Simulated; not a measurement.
Run report: C3H10AlF, geometry relaxation

The run: geometry relaxation of C3H10AlF. Method and program: RKS PBE0-D4/def2-SVP.

The input holds or restrains some coordinates. Forces given for the steps count only the free coordinates. Figures and captions count atoms from 1; the log counts them from 0 in places.

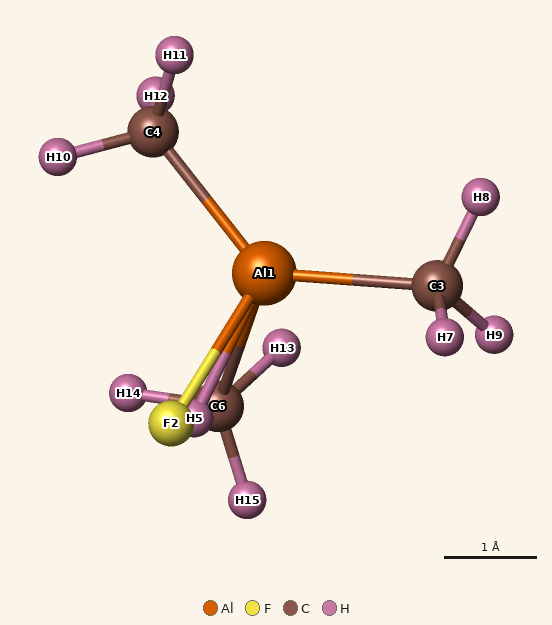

Fig. 1: The starting structure (ball-and-stick view, seen at a tilt; atoms are numbered from 1 in the order of the input). Sticks mark near contacts. Bond lengths as drawn: Al–C 1.98 to 2.29 Å, Al–F 2.11 Å, Al–H 1.79 Å and C–H 1.09 to 1.10 Å.

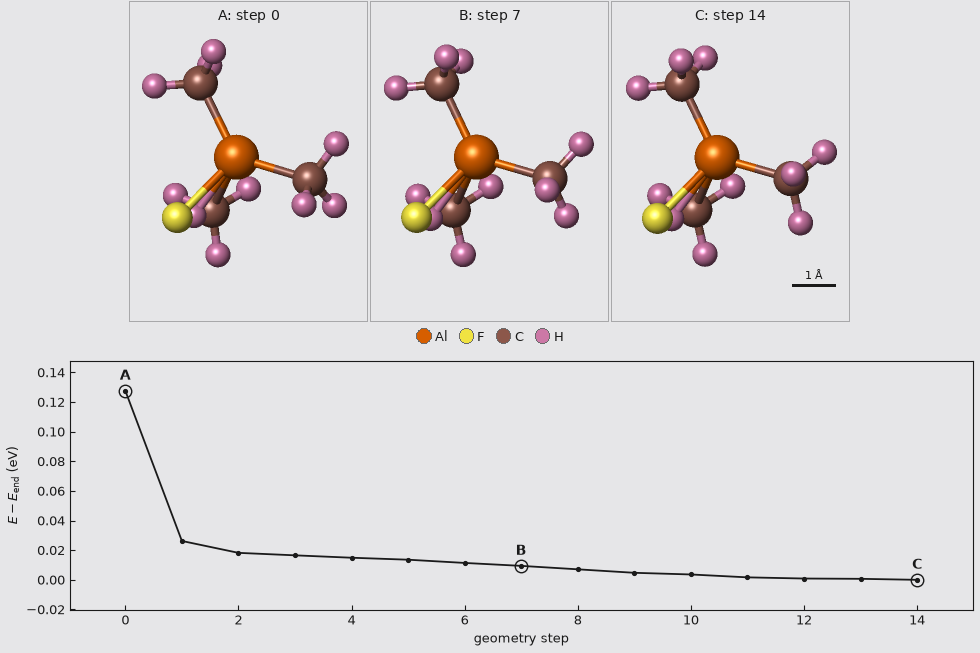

Fig. 2: Frames of the restrained relaxation (ball-and-stick view, seen at a tilt) above the curves, on which the letters mark them (the first geometry is step 0 here and step 1 in the log).

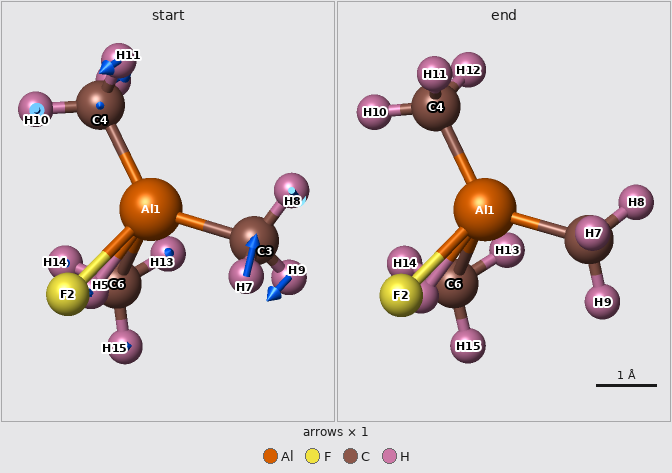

Fig. 3: Before (left) and after (right) the restrained relaxation, at one scale (ball-and-stick view, seen at a tilt). The blue arrows give the displacements, at true length. H8 moves most after the best rigid fit: 0.84 Å. By element the largest moves are H 0.84 Å, C 0.10 Å, F 0.06 Å, Al 0.04 Å. Among the contacts that change: Al1–H5 1.791 → 1.905 Å, Al1–C3 1.980 → 1.941 Å, C6–H13 1.099 → 1.110 Å, C3–H7 1.095 → 1.104 Å. Among the angles that change: Al1–C6–H13 82.7° → 76.7°, Al1–C6–H14 114.9° → 117.9°, Al1–C6–H15 132.1° → 129.2°. The energy falls by 0.128 eV in 14 geometry steps. The largest force component goes from 0.84 to 0.027 eV/Å. (Atoms are counted from 1 in the order of the input.)

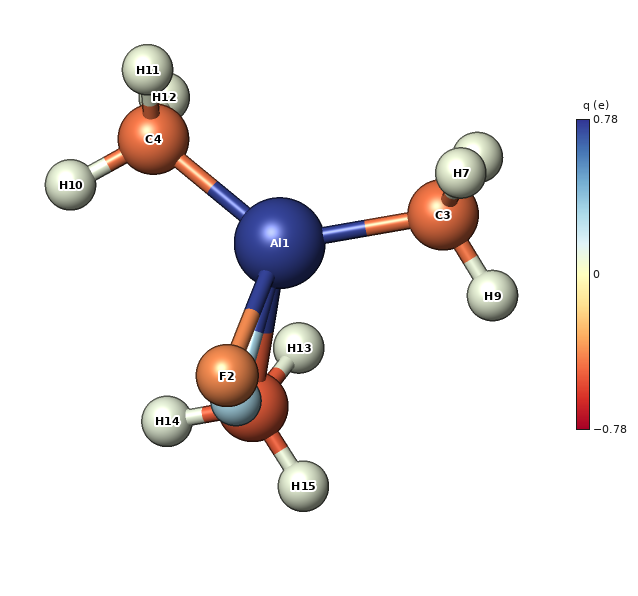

Fig. 4: Mulliken charges, as the colour of each atom (ball-and-stick view, seen at a tilt; atoms are numbered from 1 in the order of the input). By element: Al +0.74, F −0.39, C −0.50 to −0.44 and H +0.07 to +0.31 e.

These pictures come from the run below.

## The input
```yaml
crystal:
  periodic: [false, false, false]
  atoms:
    - {symbol: Al, position_ang: [0.359400, 0.108500, -0.229300]}
    - {symbol: F, position_ang: [1.355600, -1.541700, 0.629100]}
    - {symbol: C, position_ang: [0.074700, -0.328400, -2.139700]}
    - {symbol: C, position_ang: [0.834500, 1.790900, 0.701600]}
    - {symbol: H, position_ang: [0.190300, -1.300700, 0.862500]}
    - {symbol: C, position_ang: [-1.132600, -0.958200, 1.144800]}
    - {symbol: H, position_ang: [0.817700, -1.052000, -2.490700]}
    - {symbol: H, position_ang: [0.144400, 0.540800, -2.799300]}
    - {symbol: H, position_ang: [-0.903200, -0.786500, -2.322400]}
    - {symbol: H, position_ang: [1.413600, 1.596800, 1.608900]}
    - {symbol: H, position_ang: [1.432700, 2.468800, 0.085500]}
    - {symbol: H, position_ang: [-0.048700, 2.355400, 1.014000]}
    - {symbol: H, position_ang: [-1.854700, -0.305600, 0.635100]}
    - {symbol: H, position_ang: [-1.112500, -0.632300, 2.186100]}
    - {symbol: H, position_ang: [-1.571300, -1.955600, 1.113700]}
basis:
  gaussian: {orbitals: def2-SVP}
hamiltonian: {xc: pbe0, dispersion: d4}
relax: {f_tol: 0.04, max_steps: 150, escape_saddle: false, constraints: [{distance: [0, 5]}, {distance: [1, 4]}, {distance: [0, 1]}, {distance: [4, 5]}]}
```

Launched with:
```bash
dft run in.yaml --threads 8 --pin off --events-out ev --progress --plain --max-ram 19148MiB
```

## The program's output
```
Functional definition: PBE0
  name "PBE0"
  cite "Adamo & Barone, J. Chem. Phys. 110, 6158 (1999) doi:10.1063/1.478522"
  cite "Perdew, Burke & Ernzerhof, Phys. Rev. Lett. 77, 3865 (1996) doi:10.1103/PhysRevLett.77.3865"
  parent pbe
  parameter a = 0.25
  parameter kappa = 0.804
  parameter beta = 0.06672455060314922
  exchange = (1 - a)*pbe_x(kappa = kappa, mu = beta*pi^2/3) + a*exact_x
  correlation = pbe_c(beta = beta)
1345 factors; integrals over basis functions are off by at most 3.7e-4 eV
mean field evaluation 1: about -12560.2719 eV, gradient 7.2e1 eV
mean field evaluation 2: about -12557.9282 eV, gradient 7.6e1 eV
mean field evaluation 4: about -12572.2631 eV, gradient 3.5e0 eV
mean field evaluation 8: about -12572.2981 eV, gradient 9.7e-2 eV
mean field evaluation 16: about -12572.2981 eV, gradient 1.2e-5 eV
mean field -12572.29811588 eV, -462.0234339487 hartree, gradient 1.2e-5 eV, S^2 0.000000; 0 other end points of the search recorded, 0 dependent functions left out
the calculation of the forces begins
reference -12572.29814874 eV, -462.0234351563 hartree; 25, 25 occupied and 99, 99 virtual orbitals, 1345 factors
relax step   1: F+E_penalty+E_count = -12572.51147222 eV  Δ(F+E_penalty+E_count) = +0.000e0 eV  max|allowed force component| = 8.446e-1 eV/Å  Δτ_max = 0.0000 Å  (26 SCF iters, accepted)
  distance Al 0 - C 5 held at 2.291738 Å   reaction = +3.1066e-1 eV/Å
  distance F 1 - H 4 held at 1.212634 Å   reaction = -3.9374e-1 eV/Å
  distance Al 0 - F 1 held at 2.110077 Å   reaction = +1.6079e0 eV/Å
  distance H 4 - C 5 held at 1.395372 Å   reaction = +9.2810e-1 eV/Å
these checks for a lower state are left out or cut short: starts, cluster_reference, orbital_swaps, neighbouring_geometries, increment
1345 factors; integrals over basis functions are off by at most 3.6e-4 eV
mean field -12572.39727849 eV, -462.0270781076 hartree, gradient 9.9e-6 eV, S^2 0.000000; 0 other end points of the search recorded, 0 dependent functions left out
[... from here on the field's lines of each further geometry are left out, up to the last ...]
relax step   2: F+E_penalty+E_count = -12572.61287275 eV  Δ(F+E_penalty+E_count) = -1.014e-1 eV  max|allowed force component| = 2.023e-1 eV/Å  Δτ_max = 0.0872 Å  (27 SCF iters, accepted)
relax step   3: F+E_penalty+E_count = -12572.62090081 eV  Δ(F+E_penalty+E_count) = -8.028e-3 eV  max|allowed force component| = 5.559e-2 eV/Å  Δτ_max = 0.0649 Å  (28 SCF iters, accepted)
relax step   4: F+E_penalty+E_count = -12572.62257678 eV  Δ(F+E_penalty+E_count) = -1.676e-3 eV  max|allowed force component| = 4.672e-2 eV/Å  Δτ_max = 0.0434 Å  (26 SCF iters, accepted)
relax step   5: F+E_penalty+E_count = -12572.62419143 eV  Δ(F+E_penalty+E_count) = -1.615e-3 eV  max|allowed force component| = 1.092e-1 eV/Å  Δτ_max = 0.0728 Å  (26 SCF iters, accepted)
relax step   6: F+E_penalty+E_count = -12572.62552733 eV  Δ(F+E_penalty+E_count) = -1.336e-3 eV  max|allowed force component| = 1.506e-1 eV/Å  Δτ_max = 0.0713 Å  (27 SCF iters, accepted)
relax step   7: F+E_penalty+E_count = -12572.62770740 eV  Δ(F+E_penalty+E_count) = -2.180e-3 eV  max|allowed force component| = 1.208e-1 eV/Å  Δτ_max = 0.0527 Å  (26 SCF iters, accepted)
relax step   8: F+E_penalty+E_count = -12572.62968973 eV  Δ(F+E_penalty+E_count) = -1.982e-3 eV  max|allowed force component| = 1.696e-1 eV/Å  Δτ_max = 0.1027 Å  (27 SCF iters, accepted)
relax step   9: F+E_penalty+E_count = -12572.63201487 eV  Δ(F+E_penalty+E_count) = -2.325e-3 eV  max|allowed force component| = 1.283e-1 eV/Å  Δτ_max = 0.0564 Å  (27 SCF iters, accepted)
relax step  10: F+E_penalty+E_count = -12572.63436982 eV  Δ(F+E_penalty+E_count) = -2.355e-3 eV  max|allowed force component| = 8.793e-2 eV/Å  Δτ_max = 0.0730 Å  (27 SCF iters, accepted)
relax step  11: F+E_penalty+E_count = -12572.63549412 eV  Δ(F+E_penalty+E_count) = -1.124e-3 eV  max|allowed force component| = 1.505e-1 eV/Å  Δτ_max = 0.1019 Å  (27 SCF iters, accepted)
relax step  12: F+E_penalty+E_count = -12572.63744303 eV  Δ(F+E_penalty+E_count) = -1.949e-3 eV  max|allowed force component| = 5.152e-2 eV/Å  Δτ_max = 0.0446 Å  (27 SCF iters, accepted)
relax step  13: F+E_penalty+E_count = -12572.63823264 eV  Δ(F+E_penalty+E_count) = -7.896e-4 eV  max|allowed force component| = 2.590e-2 eV/Å  Δτ_max = 0.0482 Å  (27 SCF iters, accepted)
relax step  14: F+E_penalty+E_count = -12572.63843307 eV  Δ(F+E_penalty+E_count) = -2.004e-4 eV  max|allowed force component| = 1.187e-1 eV/Å  Δτ_max = 0.0869 Å  (27 SCF iters, accepted)
the calculation of the forces begins
reference -12572.42275151 eV, -462.0280142239 hartree; 25, 25 occupied and 99, 99 virtual orbitals, 1345 factors
relax step  15: F+E_penalty+E_count = -12572.63911331 eV  Δ(F+E_penalty+E_count) = -6.802e-4 eV  max|allowed force component| = 2.664e-2 eV/Å  Δτ_max = 0.0049 Å  (23 SCF iters, accepted)
  distance Al 0 - C 5 held at 2.291738 Å   reaction = +6.2341e-1 eV/Å
  distance F 1 - H 4 held at 1.212634 Å   reaction = -6.8157e-1 eV/Å
  distance Al 0 - F 1 held at 2.110077 Å   reaction = +1.8916e0 eV/Å
  distance H 4 - C 5 held at 1.395372 Å   reaction = +5.9410e-1 eV/Å
1345 factors; integrals over basis functions are off by at most 4.2e-4 eV
mean field evaluation 128: about -12572.4227 eV, gradient 1.4e-4 eV
mean field -12572.42271883 eV, -462.0280130229 hartree, gradient 1.6e-5 eV, S^2 0.000000; 1 other end points of the search recorded, 0 dependent functions left out
the calculation of the forces begins
reference -12572.42275151 eV, -462.0280142239 hartree; 25, 25 occupied and 99, 99 virtual orbitals, 1345 factors
Total energy: -12572.63914599 eV, -462.0359665741 hartree
Atom 0 at     0.395200     0.095192    -0.212944 Å, force     0.425969    -1.773140     1.167527 eV/Å
Atom 1 at     1.337636    -1.565454     0.685107 Å, force    -0.190659     1.386379    -0.964262 eV/Å
Atom 2 at     0.009420    -0.300246    -2.073409 Å, force     0.004024    -0.002195    -0.021011 eV/Å
Atom 3 at     0.923098     1.748196     0.656257 Å, force    -0.000707     0.003415     0.002442 eV/Å
Atom 4 at     0.175175    -1.377873     0.974895 Å, force    -1.217101     0.284176     0.223849 eV/Å
Atom 5 at    -1.141453    -0.943644     1.133007 Å, force     0.980827     0.103522    -0.427642 eV/Å
Atom 6 at     0.937141    -0.334814    -2.670231 Å, force    -0.026644     0.003378     0.011451 eV/Å
Atom 7 at    -0.642254     0.463098    -2.531849 Å, force     0.012984    -0.019644     0.010166 eV/Å
Atom 8 at    -0.485928    -1.279067    -2.178660 Å, force     0.010382     0.020229     0.000458 eV/Å
Atom 9 at     1.108581     1.592423     1.730672 Å, force    -0.000712     0.002650    -0.005555 eV/Å
Atom 10 at     1.843861     2.163991     0.214474 Å, force    -0.005074    -0.003641     0.003159 eV/Å
Atom 11 at     0.141004     2.520204     0.557918 Å, force     0.006726    -0.004846     0.000264 eV/Å
Atom 12 at    -1.759614    -0.245889     0.529666 Å, force     0.000570    -0.001145    -0.001625 eV/Å
Atom 13 at    -1.215970    -0.612744     2.178157 Å, force    -0.003801    -0.000115     0.001692 eV/Å
Atom 14 at    -1.625998    -1.923174     1.006840 Å, force     0.003215     0.000978    -0.000913 eV/Å
Dipole moment:    -0.334371     0.299475    -0.113021 e Å
```

## Trajectory as extended XYZ (Å, eV, eV/Å), 7 of the 15 frames kept, from step=1 to step=15
```
15
Properties=species:S:1:pos:R:3:forces:R:3 step=1 energy=-12572.51147
Al    0.3594    0.1085   -0.2293    0.6237  -1.0524   0.5455
F     1.3556   -1.5417    0.6291   -0.3593   1.5359  -0.9586
C     0.0747   -0.3284   -2.1397   -0.0007   0.1737   0.5585
C     0.8345    1.7909    0.7016   -0.1038  -0.5144  -0.3358
H     0.1903   -1.3007    0.8625   -1.3200  -0.5386   0.8597
C    -1.1326   -0.9582    1.1448    1.1964   0.3749  -0.5332
H     0.8177   -1.0520   -2.4907    0.2400  -0.1760   0.0337
H     0.1444    0.5408   -2.7993    0.0294   0.2998  -0.1080
H    -0.9032   -0.7865   -2.3224   -0.2577  -0.0996   0.0718
H     1.4136    1.5968    1.6089    0.1401  -0.1780   0.2299
H     1.4327    2.4688    0.0855    0.1472   0.1111  -0.2437
H    -0.0487    2.3554    1.0140   -0.3387   0.0912   0.0399
H    -1.8547   -0.3056    0.6351   -0.1214   0.1866  -0.2451
H    -1.1125   -0.6323    2.1861    0.1189   0.1498   0.2755
H    -1.5713   -1.9556    1.1137    0.0060  -0.3641  -0.1900
15
Properties=species:S:1:pos:R:3:forces:R:3 step=3 energy=-12572.62090
Al    0.3877    0.1147   -0.2236    0.4730  -1.7561   1.1177
F     1.3748   -1.5286    0.6583   -0.2580   1.3679  -0.9051
C     0.0465   -0.2994   -2.0915   -0.0100   0.0089  -0.0042
C     0.8475    1.7767    0.6693    0.0047  -0.0157   0.0244
H     0.2102   -1.3715    0.9574   -1.1622   0.2625   0.1774
C    -1.1134   -0.9650    1.1303    0.9604   0.1379  -0.3692
H     0.8214   -0.9887   -2.4689   -0.0303   0.0275  -0.0084
H     0.0490    0.5961   -2.7346   -0.0039  -0.0355   0.0107
H    -0.9255   -0.8057   -2.2174    0.0362   0.0087  -0.0030
H     1.3717    1.5757    1.6185   -0.0220   0.0244  -0.0300
H     1.4934    2.4234    0.0527   -0.0147  -0.0126   0.0215
H    -0.0633    2.3528    0.9096    0.0327  -0.0017  -0.0084
H    -1.7668   -0.2959    0.5308    0.0277  -0.0341   0.0266
H    -1.1676   -0.6207    2.1739   -0.0343  -0.0100  -0.0406
H    -1.5657   -1.9639    1.0351    0.0006   0.0279  -0.0095
15
Properties=species:S:1:pos:R:3:forces:R:3 step=6 energy=-12572.62553
Al    0.3946    0.1071   -0.2195    0.4822  -1.7464   1.1638
F     1.3791   -1.5303    0.6760   -0.2411   1.3628  -0.9633
C     0.0287   -0.2967   -2.0836   -0.0158  -0.0341  -0.1506
C     0.8674    1.7683    0.6647   -0.0005   0.1080   0.0525
H     0.2126   -1.3726    0.9676   -1.2067   0.2671   0.2396
C    -1.1119   -0.9663    1.1334    0.9580   0.0970  -0.4388
H     0.8744   -0.8525   -2.5333   -0.1158   0.0849   0.0584
H    -0.1328    0.6126   -2.6929    0.0157  -0.1275   0.0820
H    -0.8674   -0.9374   -2.1839    0.1145   0.0719   0.0053
H     1.2741    1.5807    1.6740   -0.0338   0.0179  -0.0874
H     1.6190    2.3467    0.0977   -0.0614  -0.0525   0.0535
H    -0.0218    2.4173    0.7805    0.0973  -0.0622  -0.0162
H    -1.7481   -0.2868    0.5294   -0.0107   0.0155  -0.0051
H    -1.1926   -0.6331    2.1773    0.0115  -0.0006   0.0034
H    -1.5754   -1.9568    1.0124    0.0067  -0.0016   0.0029
15
Properties=species:S:1:pos:R:3:forces:R:3 step=8 energy=-12572.62969
Al    0.3898    0.1048   -0.2192    0.4721  -1.7447   1.1557
F     1.3651   -1.5416    0.6699   -0.2379   1.3708  -0.9558
C     0.0235   -0.2977   -2.0835   -0.0331  -0.0612  -0.1616
C     0.8793    1.7639    0.6616    0.0102   0.0438   0.0136
H     0.2008   -1.3746    0.9647   -1.1957   0.2733   0.2418
C    -1.1201   -0.9592    1.1374    0.9701   0.1029  -0.4343
H     0.9279   -0.7138   -2.5722   -0.1696   0.0847   0.0749
H    -0.2832    0.5978   -2.6587    0.0458  -0.1597   0.0873
H    -0.7766   -1.0582   -2.1780    0.1528   0.1354   0.0038
H     1.2111    1.5804    1.6971   -0.0157   0.0139  -0.0438
H     1.6943    2.2892    0.1337   -0.0423  -0.0278   0.0315
H     0.0200    2.4573    0.7032    0.0489  -0.0323  -0.0033
H    -1.7541   -0.2628    0.5496   -0.0004  -0.0023   0.0011
H    -1.1865   -0.6407    2.1872    0.0015   0.0006  -0.0087
H    -1.5913   -1.9446    1.0072   -0.0069   0.0025  -0.0021
15
Properties=species:S:1:pos:R:3:forces:R:3 step=10 energy=-12572.63437
Al    0.3919    0.1015   -0.2173    0.4600  -1.7545   1.1675
F     1.3580   -1.5483    0.6755   -0.2217   1.3719  -0.9684
C     0.0177   -0.2986   -2.0798   -0.0082  -0.0247  -0.0879
C     0.8931    1.7586    0.6596   -0.0009   0.0268   0.0115
H     0.1937   -1.3770    0.9680   -1.2060   0.2874   0.2490
C    -1.1254   -0.9545    1.1372    0.9644   0.0938  -0.4508
H     0.9436   -0.5963   -2.6061   -0.0827   0.0338   0.0424
H    -0.4035    0.5669   -2.6224    0.0303  -0.0749   0.0479
H    -0.6928   -1.1389   -2.1724    0.0597   0.0620   0.0029
H     1.1753    1.5840    1.7104   -0.0052   0.0033  -0.0212
H     1.7448    2.2493    0.1595   -0.0141  -0.0111   0.0107
H     0.0563    2.4789    0.6534    0.0225  -0.0163  -0.0029
H    -1.7514   -0.2533    0.5462   -0.0027   0.0012  -0.0006
H    -1.1974   -0.6365    2.1866    0.0085   0.0005  -0.0023
H    -1.6041   -1.9357    1.0017   -0.0038   0.0008   0.0022
15
Properties=species:S:1:pos:R:3:forces:R:3 step=13 energy=-12572.63823
Al    0.3940    0.0974   -0.2143    0.4326  -1.7725   1.1621
F     1.3433   -1.5611    0.6806   -0.1975   1.3858  -0.9617
C     0.0118   -0.3002   -2.0752    0.0043  -0.0070  -0.0134
C     0.9136    1.7518    0.6571   -0.0003  -0.0002  -0.0002
H     0.1808   -1.3775    0.9727   -1.2180   0.2803   0.2256
C    -1.1367   -0.9472    1.1340    0.9775   0.1083  -0.4294
H     0.9468   -0.4147   -2.6503   -0.0259   0.0078   0.0069
H    -0.5727    0.4998   -2.5603    0.0095  -0.0199   0.0084
H    -0.5509   -1.2428   -2.1740    0.0138   0.0211  -0.0006
H     1.1295    1.5889    1.7246   -0.0001   0.0029  -0.0010
H     1.8137    2.1911    0.1962   -0.0021  -0.0028   0.0025
H     0.1135    2.5082    0.5874    0.0042  -0.0023  -0.0005
H    -1.7567   -0.2457    0.5367    0.0021  -0.0019  -0.0007
H    -1.2086   -0.6218    2.1811   -0.0048  -0.0007   0.0027
H    -1.6215   -1.9261    1.0036    0.0046   0.0011  -0.0006
15
Properties=species:S:1:pos:R:3:forces:R:3 step=15 energy=-12572.63911
Al    0.3952    0.0952   -0.2129    0.4260  -1.7731   1.1675
F     1.3376   -1.5655    0.6851   -0.1907   1.3864  -0.9643
C     0.0094   -0.3002   -2.0734    0.0040  -0.0022  -0.0210
C     0.9231    1.7482    0.6563   -0.0007   0.0034   0.0024
H     0.1752   -1.3779    0.9749   -1.2171   0.2842   0.2238
C    -1.1415   -0.9436    1.1330    0.9808   0.1035  -0.4276
H     0.9371   -0.3348   -2.6702   -0.0266   0.0034   0.0115
H    -0.6423    0.4631   -2.5318    0.0130  -0.0196   0.0102
H    -0.4859   -1.2791   -2.1787    0.0104   0.0202   0.0005
H     1.1086    1.5924    1.7307   -0.0007   0.0027  -0.0056
H     1.8439    2.1640    0.2145   -0.0051  -0.0036   0.0032
H     0.1410    2.5202    0.5579    0.0067  -0.0048   0.0003
H    -1.7596   -0.2459    0.5297    0.0006  -0.0011  -0.0016
H    -1.2160   -0.6127    2.1782   -0.0038  -0.0001   0.0017
H    -1.6260   -1.9232    1.0068    0.0032   0.0010  -0.0009
```

## Results in brief

| quantity | value |
| --- | --- |
| outcome | converged under the restraints of the input |
| total energy | −12572.6391 eV |
| mean-field energy | −12572.4228 eV |
| dispersion energy | −0.2164 eV |
| SCF solution under orbital rotations | stable |
| largest force (length of the vector) at the end, held atoms and coordinates included | 2.165 eV/Å |
| dipole moment | 2.22 D |
| hardware | 8 threads of Arm Neoverse V1, 23 GiB of memory available, shared host |
| wall time | 20 s (CPU time 2.1 min) |
| peak memory | 0.31 GiB |
